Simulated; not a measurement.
# V_Na (site 1) in Na3BrO (Pm-3m), charge 0, part 2 of 2

Wanted: the geometry of V_Na (site 1) at charge 0 in Na3BrO (Pm-3m), and the states that it brings. We take a cell of 60 host atoms with 1 Na taken out.

Plane-wave PAW DFT, PBEsol; relaxation and single points of a defect supercell.

So far: The starting structure; Relaxation, PBEsol.

### Step 2. Relaxation, PBEsol (continued)

Level of this step: plane-wave PAW DFT, PBEsol; relaxation of all atoms of a defect supercell.

The steps of the relaxation:

| step | energy less that of the first step (eV) | largest force component (eV/Å) |
| --- | --- | --- |
| 1 | 0.0000 | 0.9348 |
| 2 | -0.5175 | 0.3000 |
| 3 | -0.6352 | 0.0535 |
| 4 | -0.6395 | 0.0193 |

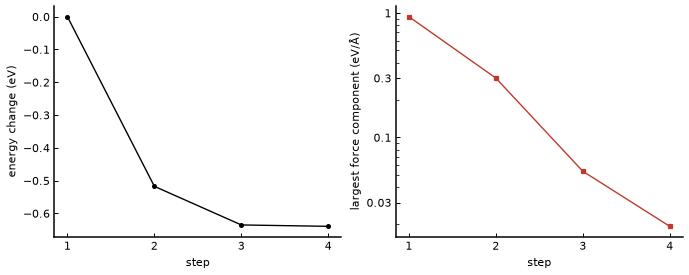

Energy and largest force along the relaxation.

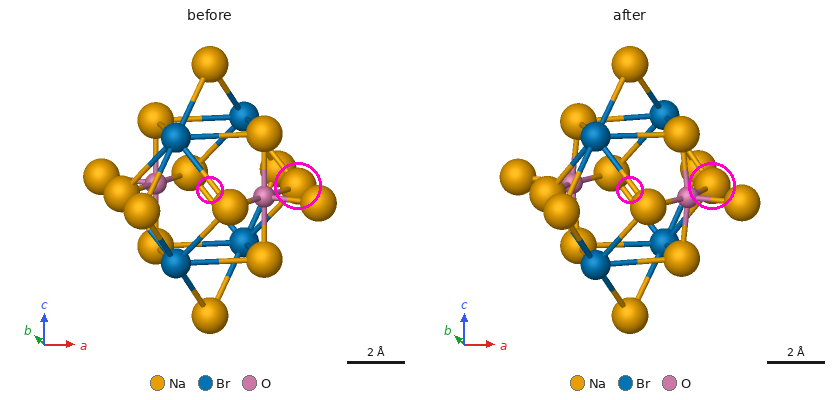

Before and after: the atoms that start within 5 Å of the centre. Na35, which moves most, is ringed if it is among them. A ring with no atom in it marks the empty centre.

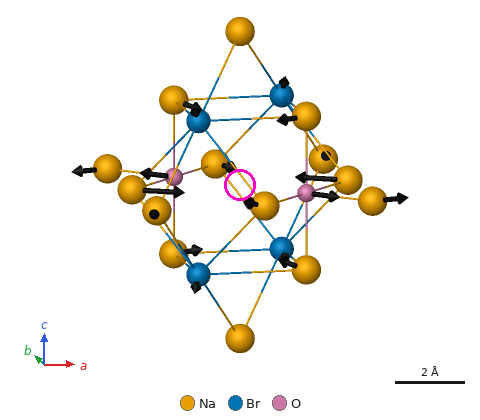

Displacements in the relaxation from the typed sites near the centre, exaggerated, the mean shift taken out; the longest in the cell stands for 0.22 Å. A ring marks the centre wherever it is empty.

The atoms that moved most (Å, from the sites as typed, ahead of the random displacement, the mean shift of all atoms taken out):

| atom | dx | dy | dz | length |
| --- | --- | --- | --- | --- |
| Na35 | -0.219 | -0.048 | -0.002 | 0.225 |
| Na4 | 0.218 | 0.046 | 0.004 | 0.222 |
| O43 | -0.163 | -0.004 | 0.001 | 0.163 |
| O15 | 0.161 | 0.003 | -0.002 | 0.161 |
| Na31 | -0.082 | -0.106 | -0.002 | 0.134 |
| Na3 | 0.081 | 0.106 | 0.004 | 0.133 |
| Na24 | -0.117 | -0.003 | -0.028 | 0.121 |
| Na37 | 0.114 | 0.001 | 0.027 | 0.118 |

The largest force component ends at 0.0193 eV/Å, within the tolerance of 0.02 eV/Å. The energy fell by 0.64 eV, counted from the randomly displaced start.

Neighbours of the ideal centre at the end:

| atom | distance (Å) |
| --- | --- |
| O15 | 2.427 |
| O43 | 2.439 |
| Na35 | 3.022 |
| Na4 | 3.031 |
| Na24 | 3.108 |
| Na9 | 3.112 |
| Na37 | 3.114 |
| Na5 | 3.118 |
| Na52 | 3.122 |
| Na34 | 3.126 |

### Step 3. Single point

The relaxed structure is kept and the sampling changed to a 2×2×2 shifted mesh. This run also reports how far each state near the gap is spread, and the spin density at the nuclei.

The sampling is now a 2×2×2 shifted mesh.

File q0_M1.point/input.yaml:

```yaml
crystal:
  checkpoint: "../q0_M1.relax.run"
  host: checkpoint
basis:
  ecutwfc: 420
  xc_grid: 2
hamiltonian:
  xc: pbesol
kpoints:
  mp_grid: { grid: [2, 2, 2], shift: [0.5, 0.5, 0.5] }
magnetization:
  spin_polarized: true
  initial_magnetization: 1
  spin_locking: { lock_magnetization: hard }
scf:
  occupations: { method: fermi_dirac, width: 0.01 }
  max_iter: 100
output:
  forces: true
  eigenvalues: true
  charged_corrections:
    epsilon: 3.26
    static_epsilon: 9.4
    defect_position: [0.5, 0.5, 0.25]
  eigenstates: { localisation: true }
  populations: true
  efg: {}
checkpoint:
  read: "../q0_M1.relax.run"
  write: "../q0_M1.point.run"
  compress: false
  write_wavefunctions: false
  write_every: 100000
```

Started as:

```bash
> dft run input.yaml --threads 4 --pin off --max-ram 7536MiB --backend cpu --events-out ev --progress --plain --runs-dir out
```

Numbers of over 12 decimals in the logs are rounded to 6 here.

The program printed:

```text
[...]
crystal.checkpoint: the structure is that of <dir>, a `relax` run, at its step 4: its result, under pbesol at a charge of 0 e; 59 atoms read, 0 with a starting moment; crystal.structure_sha256 for this input is
[...]
Crystal: 59 atoms, lattice volume = 1124.429 Å³
Basis set: ecut = 420 eV, 22007 PW (Γ), exchange–correlation on 144×180×128 points (8 copies of the dense FFT grid, shifted against one another)
Bands: 295, of which v1, the nominal top of the filled ones, is band 236 counted from 1 (235 counted from 0)
Symmetry: 1 space group operations
[...]
k-points: 4 of 8 (time reversal used)
[...]
Stability of the state it starts from, as read at its close in the collinear treatment: not read negative (Ritz values of 1 − χ₀K, real part plus size of imaginary part, from 0.81 to 0.91, by its mixing steps under no symmetry); [...]
Starting moments: Σ|m| = 1 μB on 59 of 59 sites; this step starts from the density that it was given
[...]
iter 1 solved again at ethr=2.33e-6 eV; its pass at ethr=3.10e-3 eV (dr2=1.10e-2 eV) is discarded
[...]
SCF iter  17: F=-91272.884915 eV  HF=-91272.884915 eV  |F-HF|=1.31e-10  |Δ(HF+E_count)|=  7.42e-10  Δρ=1.72e-7 (↑1.68e-7 ↓1.72e-7)  dr2=4.50e-10  dr2_m=1.67e-10  M=1.000 μB ∫|m|=1.111 μB  ethr=1.25e-11  ⟨swp⟩=2.0  Hψ=4132  notcnv=0
SCF 1 converged in 17 iterations: F = -91272.884915 eV  dr2 = 4.50e-10
[...]
SCF converged after 17 iterations
[...]
Magnetization: 1.0000 μB (236.0000 up, 235.0000 down)
Absolute magnetization: 1.1120 μB (∫|ρ↑−ρ↓|, with the PAW one-centre terms)
[...]
Per-site moments (μB) at R_I (Å): [(0.000525205, 0.928454), (0.000198317, 0.934998), (0.00373643, 0.904584), [... 56 left out ...]
Free energy (F): -91272.884915 eV
[...]
Internal energy: -91272.878349 eV  (E = F + TS)
E sigma→0 (E₀):  -91272.881632 eV
Entropy (-TS):   -0.006566 eV (-0.111 meV/atom)
Fermi energy:    3.317668 (↑ 4.625150, ↓ 3.317598) eV
[...]
--- Forces (eV/Å), atoms counted from 1 ---
  atom   1  Na    -0.00344990    -0.00278619    -0.00061628
  atom   2  Na    -0.00062156     0.00183686    -0.00116443
  [... 1 atom left out ...]
  atom   4  Na     0.00384035     0.00150720    -0.00419517
  atom   5  Na     0.00194064     0.00366430     0.00161581
  [... 3 atoms left out ...]
  atom   9  Na    -0.00031073    -0.00200000     0.00233742
  [... 5 atoms left out ...]
  atom  15  O      0.01921237     0.00140967     0.00360300
  [... 8 atoms left out ...]
  atom  24  Na     0.00295665    -0.00341941    -0.00116450
  [... 9 atoms left out ...]
  atom  34  Na    -0.00239325    -0.00557513    -0.00230631
  atom  35  Na    -0.00295973     0.00220955     0.00144524
  [... 1 atom left out ...]
  atom  37  Na    -0.00074750     0.00144976     0.00373720
  [... 5 atoms left out ...]
  atom  43  O     -0.01354787     0.00434451     0.00033718
  [... 8 atoms left out ...]
  atom  52  Na    -0.00144877     0.00011753    -0.00360898
  [... 7 atoms left out ...]
  max |Σ_I F_I| component: 4.01e-5 eV/Å
--- PAW observables at the nuclei: V_zz in 10²¹ V/m², potentials from the cell's mean, atoms counted from 1 ---
  [... 6 lines on atoms farther from the defect left out ...]
  atom   4  Na V_zz =    -3.749547   η = 0.0412   by run symmetry: allowed
            electrostatic potential = -976.339376 V   contact ρ = 5876.782519 e/Å³   contact ρ_s (e/Å³): all electrons -0.041027, valence -0.039978
  atom   5  Na V_zz =    -3.801161   η = 0.0489   by run symmetry: allowed
[...]
atom   9  Na V_zz =    -3.784385   η = 0.0433   by run symmetry: allowed
[...]
atom  15  O  V_zz =    +7.642457   η = 0.0221   by run symmetry: allowed
[...]
atom  24  Na V_zz =    -3.779503   η = 0.0436   by run symmetry: allowed
[...]
atom  34  Na V_zz =    -3.795656   η = 0.0490   by run symmetry: allowed
[...]
atom  35  Na V_zz =    -3.749468   η = 0.0418   by run symmetry: allowed
[...]
atom  37  Na V_zz =    -3.782128   η = 0.0433   by run symmetry: allowed
[...]
atom  43  O  V_zz =    +7.668376   η = 0.0214   by run symmetry: allowed
[...]
atom  52  Na V_zz =    -3.777969   η = 0.0435   by run symmetry: allowed
[...]
--- Band table (eV; the first three rows and the last of 8) ---
[...]
[... further k-points left out ...]
--- Löwdin populations: 59 sites ---
  site symbol       q [e]    m [muB]
     0     Na      8.3338    -0.0011
     1     Na      8.3347    -0.0009
  [... 1 atom left out ...]
     3     Na      8.3242    -0.0037
     4     Na      8.3251    -0.0032
  [... 3 atoms left out ...]
     8     Na      8.3252    -0.0036
  [... 5 atoms left out ...]
    14      O      7.1139     0.3410
  [... 8 atoms left out ...]
    23     Na      8.3252    -0.0036
  [... 9 atoms left out ...]
    33     Na      8.3252    -0.0033
    34     Na      8.3242    -0.0037
  [... 1 atom left out ...]
    36     Na      8.3251    -0.0036
  [... 5 atoms left out ...]
    42      O      7.1133     0.3421
  [... 8 atoms left out ...]
    51     Na      8.3253    -0.0036
  [... 7 atoms left out ...]
  spilling = 0.004354 (of n_electrons = 471.000000)
```

Wall time 3 min (4 threads of Intel Xeon 6975P-C (Granite Rapids), shared host); peak memory 6.1 GiB; 11 min of CPU time.

Under PBEsol at a 2×2×2 shifted mesh the largest force component on this structure is 0.02 eV/Å.

From eigenstates.tsv, first k-point; energies on the run's zero. The participation number counts the atoms that a state is spread over, of 59; bands count from 0.

| spin | band | energy (eV) | occupation | participation | largest share on | share |
| --- | --- | --- | --- | --- | --- | --- |
| down | 229 | 3.196 | 1.00 | 11.3 | O14 | 0.14 |
| down | 230 | 3.200 | 1.00 | 11.8 | O28 | 0.17 |
| down | 231 | 3.215 | 1.00 | 12.0 | O14 | 0.14 |
| down | 232 | 3.256 | 1.00 | 12.6 | O58 | 0.11 |
| down | 233 | 3.265 | 0.99 | 14.7 | O29 | 0.10 |
| down | 234 | 3.284 | 0.96 | 6.3 | O43 | 0.27 |
| down | 235 | 3.346 | 0.06 | 5.3 | O43 | 0.30 |
| down | 236 | 6.210 | 0.00 | 57.2 | Na33 | 0.02 |
| down | 237 | 6.777 | 0.00 | 57.1 | Br54 | 0.02 |
| down | 238 | 7.201 | 0.00 | 56.3 | Br25 | 0.02 |
| down | 239 | 7.429 | 0.00 | 53.7 | Na53 | 0.03 |
| up | 230 | 3.152 | 1.00 | 12.5 | O29 | 0.12 |
| up | 231 | 3.158 | 1.00 | 7.7 | O28 | 0.23 |
| up | 232 | 3.163 | 1.00 | 11.8 | O14 | 0.14 |
| up | 233 | 3.182 | 1.00 | 11.0 | O28 | 0.13 |
| up | 234 | 3.225 | 1.00 | 13.6 | O58 | 0.11 |
| up | 235 | 3.230 | 1.00 | 11.5 | O29 | 0.14 |
| up | 236 | 6.202 | 0.00 | 57.2 | Na33 | 0.02 |
| up | 237 | 6.764 | 0.00 | 57.0 | Br54 | 0.02 |
| up | 238 | 7.186 | 0.00 | 56.3 | Br25 | 0.02 |
| up | 239 | 7.420 | 0.00 | 53.6 | Na53 | 0.03 |
| up | 240 | 7.846 | 0.00 | 54.8 | Br39 | 0.03 |

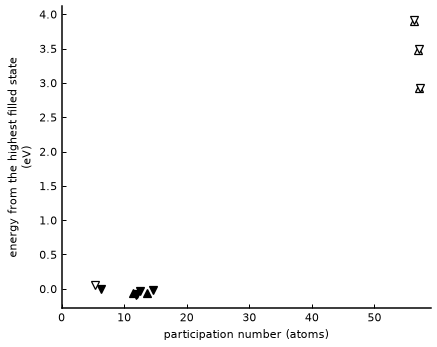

States next to the filling edge at the first k-point: energy against spread. Filled marks are occupied, open marks empty; triangles up and down are the spins.

Löwdin populations of the atoms near the centre, and their excess over far atoms of the same element, which can also hold differences between inequivalent host sites (the log counts sites from 0):

| atom | distance from the centre (Å) | electrons | excess |
| --- | --- | --- | --- |
| O15 | 2.43 | 7.114 | -0.144 |
| O43 | 2.44 | 7.113 | -0.145 |
| Na35 | 3.02 | 8.324 | -0.012 |
| Na4 | 3.03 | 8.324 | -0.012 |
| Na24 | 3.11 | 8.325 | -0.011 |
| Na9 | 3.11 | 8.325 | -0.011 |
| Na37 | 3.11 | 8.325 | -0.011 |
| Na5 | 3.12 | 8.325 | -0.011 |

The largest moments in the atoms' spheres: O43 0.28, O15 0.28, O13 0.05, O42 0.05, O58 0.03, O30 0.03 μB.

Isotropic hyperfine couplings from the contact spin densities (Fermi contact term with core polarisation, no dipolar part), the largest:

| atom | isotope | distance from the centre (Å) | contact spin density (e/Å³) | A (MHz) |
| --- | --- | --- | --- | --- |
| Br54 | 79Br | 5.57 | -0.0818 | -13.6 |
| Br39 | 79Br | 5.57 | -0.0817 | -13.6 |
| Br26 | 79Br | 3.28 | -0.0571 | -9.5 |
| Br41 | 79Br | 3.27 | -0.0570 | -9.5 |
| Br11 | 79Br | 3.28 | -0.0570 | -9.5 |
| Br56 | 79Br | 3.28 | -0.0569 | -9.5 |
| Br55 | 79Br | 5.57 | -0.0490 | -8.2 |
| Br12 | 79Br | 5.56 | -0.0490 | -8.2 |
| Br40 | 79Br | 5.57 | -0.0490 | -8.2 |
| Br27 | 79Br | 5.56 | -0.0489 | -8.1 |

### Step 4. Results

- charge: 0
- total moment: 1.00 μB, locked in the input
- energy gained in the first finished relaxation of this state as set up: 0.64 eV, from the randomly displaced start
- largest displacement from the ideal sites: 0.22 Å
- atoms nearest to the centre: O 2.43, O 2.44, Na 3.02, Na 3.03, Na 3.11, Na 3.11, Na 3.11, Na 3.12, Na 3.12, Na 3.13 Å
- states at the filling edge: filled in part
- largest moment in an atom's sphere: 0.28 μB on O43; 1 other comes within a tenth of that

At charge 0 the cell relaxes by 0.64 eV from its start (a figure that depends in part on that start) in its first finished relaxation; after the last one (PBEsol) atoms stand up to 0.22 Å from the ideal sites. place-levels (PBEsol) holds charge 0 at 1 μB, and puts (+1/0) at 0.00 eV (with band filling) and (0/−1) at 0.33 eV above the valence top, with a gap of 1.94 eV. The energy fell by 0.640 eV from the randomly displaced start; against the sites as typed, Na35 ends farthest off, by 0.22 Å, once the mean shift is taken out. Under PBEsol at a 2×2×2 shifted mesh, some levels at the filling edge are filled in part, under a smearing of 0.01 eV. Limits: PBEsol makes the gap too small and tends to spread out bound carriers.

[Logs are printed without paths, hosts, clocks, repeated set-up lines and the standing remarks that a program may print on its own settings, such as how far it seeks lower states.]

[Hosts, paths, dates, database ids (printed as entryN), source tags and the programs' standing remarks are cut or masked in the printed files.]

[A defect's name tells the site on which it was built; relaxed atoms can leave that site.]

[For some hosts the program warned that the k-mesh of the response run may be too coarse for force constants and the static dielectric constant; such warnings are not shown here.]
